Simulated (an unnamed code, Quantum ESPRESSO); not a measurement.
# TlCl (Pm-3m): third-order response, part 2 of 3

Which lines does TlCl (Pm-3m) show in Raman and infrared spectra?

Quantum ESPRESSO 8.0 development, patched; DFT LDA, scalar-relativistic, plane waves, PseudoDojo norm-conserving pseudopotentials.

So far. Step 2 (A first look): A gap of 1.9 eV opens on this mesh, so the crystal is taken as an insulator; the start stands at -3.2 GPa. Step 4 (Self-consistent run for the response): The cell stands at -0.022 GPa, close enough for phonons. The relaxed cell has a = 3.693 Å (conventional setting).

The database entry behind the starting cell differs from later determinations by our own check (0.1 to 0.3 % short, probably kX units), so it need not match the best structure at ambient conditions.

### Step 5. Linear response at Γ

At q = 0 one unit cell holds all displacements; symmetry groups them into irreducible representations that are solved one by one. The response to a field gives ε∞ and the Born charges, which polar modes need. Third-order response adds the Raman tensors.

The input, ph.in:

```
phonons
&INPUTPH
  prefix = 'x'
  outdir = './tmp'
  fildyn = 'g.dyn'
  tr2_ph = 1.0d-18
  epsil  = .true.
  lraman = .true.
  elop   = .true.
/
0.000000000000 0.000000000000 0.000000000000
```

On the command line:

```
> OMP_NUM_THREADS=1 mpirun -n 2 ph.x -nk 2 -in ph.in > ph.out
```

Output:

```text
[banners, grids, parts of the stress and lines that vanish by symmetry left out]
[banner, memory and clock lines left out]
Program PHONON v.8.0dev

     Dynamical matrices for q-points given in input
     (   1q-points):
       N         xq(1)         xq(2)         xq(3)
       1   0.000000000   0.000000000   0.000000000

     ./tmp/x.save/

     IMPORTANT: XC functional enforced from input :
     Exchange-correlation= PW
                           (   1   4   0   0   0   0   0)
     Any further DFT definition will be discarded
     Please, verify this is what you really want

     G-vector sticks info

     Reading collected, re-writing distributed wavefunctions in ./tmp/

     Number and degeneracy of irreps per q-point
       N         xq(1)         xq(2)         xq(3)   N irreps
       1   0.000000000   0.000000000   0.000000000       2
        3   3

     Calculation of q =    0.0000000   0.0000000   0.0000000

     phonons

     bravais-lattice index     =            1
     lattice parameter (alat)  =       6.9788  a.u.
     unit-cell volume          =     339.8976 (a.u.)^3
     number of atoms/cell      =            2
     number of atomic types    =            2
     kinetic-energy cut-off    =      62.0000  Ry
     charge density cut-off    =     248.0000  Ry
     convergence threshold     =      1.0E-18
     beta                      =       0.7000
     number of iterations used =            4
     Exchange-correlation= PW
                           (   1   4   0   0   0   0   0)

     celldm(1)=    6.97883  celldm(2)=    0.00000  celldm(3)=    0.00000
     celldm(4)=    0.00000  celldm(5)=    0.00000  celldm(6)=    0.00000

     crystal axes: (cart. coord. in units of alat)
               a(1) = (  1.0000  0.0000  0.0000 )
               a(2) = (  0.0000  1.0000  0.0000 )
               a(3) = (  0.0000  0.0000  1.0000 )

     reciprocal axes: (cart. coord. in units 2 pi/alat)
               b(1) = (  1.0000  0.0000  0.0000 )
               b(2) = (  0.0000  1.0000  0.0000 )
               b(3) = (  0.0000  0.0000  1.0000 )

     Atoms inside the unit cell:

     Cartesian axes

     site n.  atom      mass           positions (alat units)
        1  Tl    204.3800   tau(    1) = (    0.00000    0.00000    0.00000  )
        2  Cl     35.4500   tau(    2) = (    0.50000    0.50000    0.50000  )

     Computing dynamical matrix for
                    q = (   0.0000000   0.0000000   0.0000000 )

     49 Sym.Ops. (with q -> -q+G )

     G cutoff =  305.9549  (  22335 G-vectors)     FFT grid: ( 36, 36, 36)
     number of k points=    20
                       cart. coord. in units 2pi/alat
        k(    1) = (   0.0000000   0.0000000   0.0000000), wk =   0.0092593
        k(    2) = (   0.0000000   0.0000000   0.1666667), wk =   0.0555556
        k(    3) = (   0.0000000   0.0000000   0.3333333), wk =   0.0555556
        [... further k-points left out ...]

     PseudoPot. # 1 for Tl read from file:
     ./pseudo/Tl.upf
     Pseudo is Norm-conserving + core correction, Zval = 13.0

     PseudoPot. # 2 for Cl read from file:
     ./pseudo/Cl.upf
     Pseudo is Norm-conserving + core correction, Zval =  7.0

     Mode symmetry, O_h (m-3m)  point group:

     Electric field:
     Dielectric constant
     Born effective charges as d Force / d E
     Raman tensor
     Electro-optic tensor

     Atomic displacements:
     There are    2 irreducible representations

     Representation     1      3 modes -  To be done

     Representation     2      3 modes -  To be done

     Alpha used in Ewald sum =   2.4000

     Electric Fields Calculation

     The passes end when |ddv_scf|^2 is under  1.2E-19 (on this mesh; tr2_ph alone asks  1.0E-18)

      iter #   1   av.it.:   7.3
      thresh= 1.000E-02 alpha_mix =  0.700 |ddv_scf|^2 =  6.192E-07

      [... iterations left out ...]
      iter #   8   av.it.:  12.4
      thresh= 1.037E-09 alpha_mix =  0.700 |ddv_scf|^2 =  8.454E-20

     End of electric fields calculation

          Dielectric constant in cartesian axis

          (       6.673588335       0.000000000       0.000000000 )
          (       0.000000000       6.673588335       0.000000000 )
          (       0.000000000       0.000000000       6.673588335 )

          Effective charges (d Force / dE) in cartesian axis without acoustic sum rule applied (asr)

           atom    1  Tl    Mean Z*:        2.12971
      Ex  (        2.12971        0.00000        0.00000 )
      Ey  (        0.00000        2.12971        0.00000 )
      Ez  (        0.00000        0.00000        2.12971 )
           atom    2  Cl    Mean Z*:       -2.15606
      Ex  (       -2.15606        0.00000        0.00000 )
      Ey  (        0.00000       -2.15606        0.00000 )
      Ez  (        0.00000        0.00000       -2.15606 )

          Effective charges Sum: Mean:       -0.02635
             -0.02635        0.00000        0.00000
              0.00000       -0.02635        0.00000
              0.00000        0.00000       -0.02635

          Effective charges (d Force / dE) in cartesian axis with asr applied:
           atom    1  Tl    Mean Z*:        2.14288
      E*x (        2.14288        0.00000        0.00000 )
      E*y (        0.00000        2.14288        0.00000 )
      E*z (        0.00000        0.00000        2.14288 )
           atom    2  Cl    Mean Z*:       -2.14288
      E*x (       -2.14288        0.00000        0.00000 )
      E*y (        0.00000       -2.14288        0.00000 )
      E*z (        0.00000        0.00000       -2.14288 )

     Calling punch_plot_e
     Writing on file  drho

     Computing Pc [DH,Drho] |psi>

     Derivative coefficient:  0.001000    Threshold: 1.00E-12
     Message from routine dhdrhopsi:
     some bands at k + dk did not converge to eth_ns: the Raman tensors may be inaccurate, compare with a run at another eth_ns or dek
     Non-scf  u_k: avg # of iterations = 19.5
     Non-scf Du_k: avg # of iterations = 31.1

          Dielectric constant from finite-differences

          (       6.673560613       0.000000000       0.000000000 )
          (       0.000000000       6.673560613       0.000000000 )
          (       0.000000000       0.000000000       6.673560613 )

              Electro-optic tensor is defined as
            the derivative of the dielectric tensor
              with respect to one electric field
                 units are Rydberg a.u.

            to obtain the static chi^2 multiply by 1/2

            to convert to pm/Volt multiply per 2.7502

          Electro-optic tensor in cartesian axis:

          (       0.000000000       0.000000000       0.000000000 )
          (       0.000000000       0.000000000      -0.000000000 )
          (       0.000000000      -0.000000000       0.000000000 )

          (       0.000000000       0.000000000       0.000000000 )
          (       0.000000000       0.000000000       0.000000000 )
          (      -0.000000000       0.000000000       0.000000000 )

          (       0.000000000       0.000000000       0.000000000 )
          (      -0.000000000       0.000000000       0.000000000 )
          (       0.000000000       0.000000000       0.000000000 )

          Electro-optic tensor: contribution #   1

          (       0.000000000       0.000000000       0.000000000 )
          (       0.000000000       0.000000000      -0.000000000 )
          (       0.000000000      -0.000000000       0.000000000 )

          (       0.000000000       0.000000000       0.000000000 )
          (       0.000000000       0.000000000       0.000000000 )
          (       0.000000000       0.000000000       0.000000000 )

          (       0.000000000      -0.000000000       0.000000000 )
          (      -0.000000000       0.000000000       0.000000000 )
          (       0.000000000       0.000000000       0.000000000 )

          Electro-optic tensor: contribution #   2

          (       0.000000000       0.000000000       0.000000000 )
          (       0.000000000       0.000000000       0.000000000 )
          (       0.000000000      -0.000000000       0.000000000 )

          (       0.000000000       0.000000000      -0.000000000 )
          (       0.000000000       0.000000000       0.000000000 )
          (       0.000000000       0.000000000       0.000000000 )

          (       0.000000000       0.000000000       0.000000000 )
          (      -0.000000000       0.000000000       0.000000000 )
          (       0.000000000       0.000000000       0.000000000 )

     Computing Second order response

      iter #   1   av.it.:   8.8
      thresh= 1.000E-02 alpha_mix =  0.700 |ddv_scf|^2 =  4.722E-06

      [... iterations left out ...]
      iter #  11   av.it.:  12.5
      thresh= 4.234E-11 alpha_mix =  0.700 |ddv_scf|^2 =  4.069E-21

          Raman tensor (au^-1) in cartesian axis

           atom      1
          (       0.000000000       0.000000000       0.000000000 )
          (       0.000000000       0.000000000       0.000000000 )
          (       0.000000000       0.000000000       0.000000000 )

          (       0.000000000       0.000000000      -0.000000000 )
          (       0.000000000       0.000000000       0.000000000 )
          (      -0.000000000       0.000000000       0.000000000 )

          (       0.000000000       0.000000000       0.000000000 )
          (       0.000000000       0.000000000       0.000000000 )
          (       0.000000000       0.000000000       0.000000000 )

           atom      2
          (       0.000000000       0.000000000       0.000000000 )
          (       0.000000000       0.000000000       0.000000000 )
          (       0.000000000       0.000000000       0.000000000 )

          (       0.000000000       0.000000000       0.000000000 )
          (       0.000000000       0.000000000       0.000000000 )
          (       0.000000000       0.000000000       0.000000000 )

          (       0.000000000       0.000000000       0.000000000 )
          (       0.000000000       0.000000000       0.000000000 )
          (       0.000000000       0.000000000       0.000000000 )

     Raman tensor (A^2)

     atom #    1    pol.  1
      0.000000000000E+00      0.000000000000E+00      0.000000000000E+00
      0.000000000000E+00      0.000000000000E+00      0.588101448247E-20
      0.000000000000E+00      0.588101448247E-20      0.000000000000E+00
     atom #    1    pol.  2
      0.000000000000E+00      0.000000000000E+00     -0.213855072090E-20
      0.000000000000E+00      0.000000000000E+00      0.000000000000E+00
[...]
atom #    1    pol.  3
[...]
atom #    2    pol.  1
[...]
atom #    2    pol.  2
[...]
atom #    2    pol.  3
[...]
0.000000000000E+00      0.000000000000E+00      0.000000000000E+00

     Representation #   1 modes #   1   2   3

     Self-consistent Calculation

     The passes end when |ddv_scf|^2 is under  1.2E-19 (on this mesh; tr2_ph alone asks  1.0E-18)

      iter #   1   av.it.:   6.5
      thresh= 1.000E-02 alpha_mix =  0.700 |ddv_scf|^2 =  5.901E-07

      [... iterations left out ...]
      iter #   9   av.it.:  11.9
      thresh= 5.156E-11 alpha_mix =  0.700 |ddv_scf|^2 =  2.452E-20

     End of self-consistent calculation

     Convergence has been achieved

     Representation #   2 modes #   4   5   6

     Self-consistent Calculation

     The passes end when |ddv_scf|^2 is under  1.2E-19 (on this mesh; tr2_ph alone asks  1.0E-18)

      iter #   1   av.it.:   8.0
      thresh= 1.000E-02 alpha_mix =  0.700 |ddv_scf|^2 =  3.999E-06

      [... iterations left out ...]
      iter #   9   av.it.:  12.4
      thresh= 9.265E-11 alpha_mix =  0.700 |ddv_scf|^2 =  8.329E-20

     End of self-consistent calculation

     Convergence has been achieved

     Number of q in the star =    1
     List of q in the star:
          1   0.000000000   0.000000000   0.000000000

          Dielectric constant in cartesian axis

          (       6.673588335       0.000000000       0.000000000 )
          (       0.000000000       6.673588335       0.000000000 )
          (       0.000000000       0.000000000       6.673588335 )

          Effective charges (d Force / dE) in cartesian axis without acoustic sum rule applied (asr)

           atom    1  Tl    Mean Z*:        2.12971
      Ex  (        2.12971        0.00000        0.00000 )
      Ey  (        0.00000        2.12971        0.00000 )
      Ez  (        0.00000        0.00000        2.12971 )
           atom    2  Cl    Mean Z*:       -2.15606
      Ex  (       -2.15606        0.00000        0.00000 )
      Ey  (        0.00000       -2.15606        0.00000 )
      Ez  (        0.00000        0.00000       -2.15606 )

          Effective charges Sum: Mean:       -0.02635
             -0.02635        0.00000        0.00000
              0.00000       -0.02635        0.00000
              0.00000        0.00000       -0.02635

          Effective charges (d Force / dE) in cartesian axis with asr applied:
           atom    1  Tl    Mean Z*:        2.14288
      E*x (        2.14288        0.00000        0.00000 )
      E*y (        0.00000        2.14288        0.00000 )
      E*z (        0.00000        0.00000        2.14288 )
           atom    2  Cl    Mean Z*:       -2.14288
      E*x (       -2.14288        0.00000        0.00000 )
      E*y (        0.00000       -2.14288        0.00000 )
      E*z (        0.00000        0.00000       -2.14288 )

     Diagonalizing the dynamical matrix

     q = (    0.000000000   0.000000000   0.000000000 )

 **************************************************************************
     freq (    1) =      -0.026269 [THz] =      -0.876232 [cm-1]
     freq (    2) =      -0.026269 [THz] =      -0.876232 [cm-1]
     freq (    3) =      -0.026269 [THz] =      -0.876232 [cm-1]
     freq (    4) =       1.944011 [THz] =      64.845241 [cm-1]
     freq (    5) =       1.944011 [THz] =      64.845241 [cm-1]
     freq (    6) =       1.944011 [THz] =      64.845241 [cm-1]
 **************************************************************************

     Mode symmetry, O_h (m-3m)  point group:

     freq (   1-   3) =         -0.9  [cm-1]   --> T_1u G_15  G_4- I
     freq (   4-   6) =         64.8  [cm-1]   --> T_1u G_15  G_4- I
```

Read from the output:

```yaml
miss_of_the_charge_sum_rule: 0.02635 e
largest_acoustic_frequency_at_the_zone_centre_before_the_sum_rule: -0.88 cm⁻¹
highest_optical_zone_centre_mode_no_lo_to_term: 64.85 cm⁻¹
lowest_optical_zone_centre_mode: 64.85 cm⁻¹
mean_high_frequency_dielectric_constant: 6.674
largest_born_charge_in_size_third_of_the_trace: 2.156 e
```

Born charge (rows field, columns displacement), before the sum rule (e), principal values of the symmetric part by kind of site:

| atom | atoms with these values | low | middle | high | mean |
| --- | --- | --- | --- | --- | --- |
| Tl1 | 1 | 2.13 | 2.13 | 2.13 | 2.13 |
| Cl2 | 1 | -2.16 | -2.16 | -2.16 | -2.16 |

In full for Tl1:

```
2.13 0.00 0.00
0.00 2.13 0.00
0.00 0.00 2.13
```

High-frequency dielectric tensor:

```
6.67 0.00 0.00
0.00 6.67 0.00
0.00 0.00 6.67
```

The acoustic modes at Γ come out as far as 0.9 cm⁻¹ from zero, where they should vanish, a small numerical error; the Born charges miss their sum rule by 0.026 e, which is fair.

### Step 6. Modes with the sum rule

A rigid shift of the crystal must cost nothing, but grids and finite bases break this; the acoustic sum rule is imposed before the matrix is diagonalised again. With Born charges the intensities follow, and the static dielectric tensor.

The input, dynmat.in:

```
&INPUT
  fildyn = 'g.dyn'
  asr    = 'simple'
  fileig = 'dynmat.eig'
  lperm  = .true.
/
```

On the command line:

```
> dynmat.x -in dynmat.in > dynmat.out
```

Output:

```text
[banner, memory and clock lines left out]
Program DYNMAT v.8.0dev

     Reading Dynamical Matrix from file g.dyn
     ...Force constants read
     ...epsilon and Z* read
     ...Raman cross sections read
     A direction for q was not specified:TO-LO splitting will be absent

     Polarizability (A^3 units)
     multiply by 0.345878 for Clausius-Mossotti correction (not under assume_isolated = 'mt')
        22.740471    0.000000    0.000000
         0.000000   22.740471    0.000000
         0.000000    0.000000   22.740471

     IR activities are in (D/A)^2/amu units

# mode   [cm-1]    [THz]      IR
    1     -0.00   -0.0000    0.0000
    2     -0.00   -0.0000    0.0000
    3     -0.00   -0.0000    0.0000
    4     64.83    1.9437    3.5068
    5     64.83    1.9437    3.5068
    6     64.83    1.9437    3.5068

Electronic dielectric permittivity tensor (relative, adimensional)
         6.673588    0.000000    0.000000
         0.000000    6.673588    0.000000
         0.000000    0.000000    6.673588

 ... with zone-center polar mode contributions
        42.000030    0.000000    0.000000
         0.000000   42.000030    0.000000
         0.000000    0.000000   42.000030
```

This step gave:

```
highest optical zone-centre mode (no LO-TO term) : 64.83 cm⁻¹
lowest optical zone-centre mode                  : 64.83 cm⁻¹
mean static dielectric constant                  : 42
```

Unit eigenvectors of the mass-weighted matrix after the sum rule; no LO-TO term. Modes at Γ, with each element's share of the kinetic energy:

| mode | frequency (cm⁻¹) | symmetry | Tl % | Cl % |
| --- | --- | --- | --- | --- |
| 1 | 0.0 | acoustic | 85 | 15 |
| 2 | 0.0 | acoustic | 85 | 15 |
| 3 | 0.0 | acoustic | 85 | 15 |
| 4 | 64.8 | T1u | 15 | 85 |
| 5 | 64.8 | T1u | 15 | 85 |
| 6 | 64.8 | T1u | 15 | 85 |

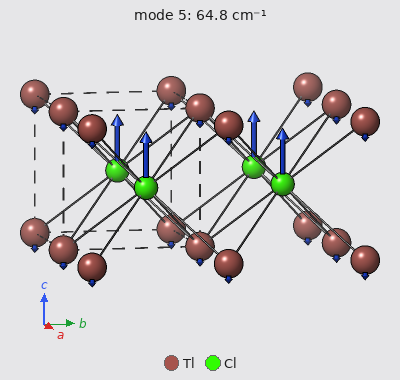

Displacement patterns of mode 5 at Γ; arrows are exaggerated. 2×2×1 cells are drawn. Some periodic images of atoms are drawn too.

Degenerate modes summed, no LO-TO term. Lines of the infrared spectrum (strongest = 100):

| position (cm⁻¹) | lines merged | label | IR intensity, relative |
| --- | --- | --- | --- |
| 65 | 3 | T1u | 100 |

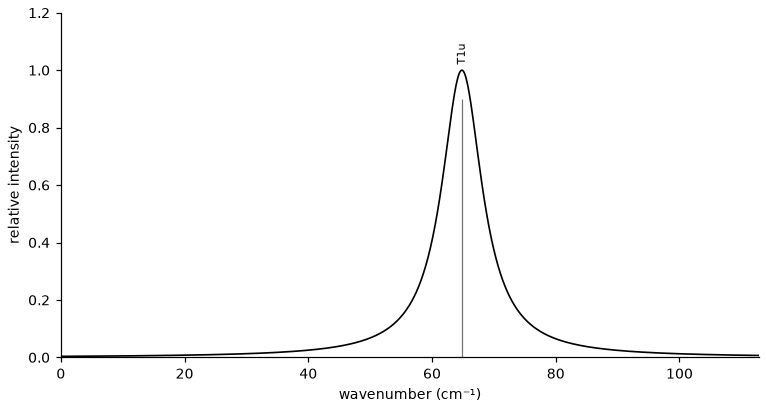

The infrared spectrum, broadened with Lorentzians of width 8 cm⁻¹; bars mark the lines.

Static dielectric tensor (ions relaxed, fixed cell):

```
42.00  0.00  0.00
 0.00 42.00  0.00
 0.00  0.00 42.00
```

The rule moves no optical mode by more than 0.1 cm⁻¹.

### Step 7. Sum rules set otherwise (asr crystal)

The rule can be imposed in more than one way; the choices should agree where the raw error is small.

The input, dynmat.in:

```
&INPUT
  fildyn = 'g.dyn'
  asr    = 'crystal'
  fileig = 'dynmat.eig'
  lperm  = .true.
/
```

On the command line:

```
> dynmat.x -in dynmat.in > dynmat.out
```

Output:

```text
[banner, memory and clock lines left out]
Program DYNMAT v.8.0dev

     Reading Dynamical Matrix from file g.dyn
     ...Force constants read
     ...epsilon and Z* read
     ...Raman cross sections read
     Acoustic Sum Rule: || Z*(ASR) - Z*(orig)|| =    3.226814E-02
     Acoustic Sum Rule: ||dyn(ASR) - dyn(orig)||=    3.130920E-05
     A direction for q was not specified:TO-LO splitting will be absent

     Polarizability (A^3 units)
     multiply by 0.345878 for Clausius-Mossotti correction (not under assume_isolated = 'mt')
        22.740471    0.000000    0.000000
         0.000000   22.740471    0.000000
         0.000000    0.000000   22.740471

     IR activities are in (D/A)^2/amu units

# mode   [cm-1]    [THz]      IR
    1     -0.00   -0.0000    0.0000
    2     -0.00   -0.0000    0.0000
    3      0.00    0.0000    0.0000
    4     64.82    1.9433    3.5068
    5     64.82    1.9433    3.5068
    6     64.82    1.9433    3.5068

Electronic dielectric permittivity tensor (relative, adimensional)
         6.673588    0.000000    0.000000
         0.000000    6.673588    0.000000
         0.000000    0.000000    6.673588

 ... with zone-center polar mode contributions
        42.012834   -0.000000    0.000000
        -0.000000   42.012834    0.000000
         0.000000    0.000000   42.012834
```

Numbers from this step:

```
highest optical zone-centre mode (no LO-TO term) : 64.82 cm⁻¹
lowest optical zone-centre mode                  : 64.82 cm⁻¹
mean static dielectric constant                  : 42.01
```

Zone-centre frequencies as printed; negative means imaginary. Modes:

| mode | frequency (cm⁻¹) |
| --- | --- |
| 1 | 0 |
| 2 | 0 |
| 3 | 0 |
| 4 | 64.82 |
| 5 | 64.82 |
| 6 | 64.82 |

Against the first rule no mode moves by more than 0.1 cm⁻¹.

(Continued in part 3 of 3.)

[Host names and launcher messages were left out of these logs when they were recorded.]

[Logs are printed without paths, hosts, clocks, repeated set-up lines and the standing remarks that a program may print on its own settings, such as how far it seeks lower states.]

[Hosts, paths, dates, database ids (printed as entryN), source tags and the programs' standing remarks are cut or masked in the printed files.]
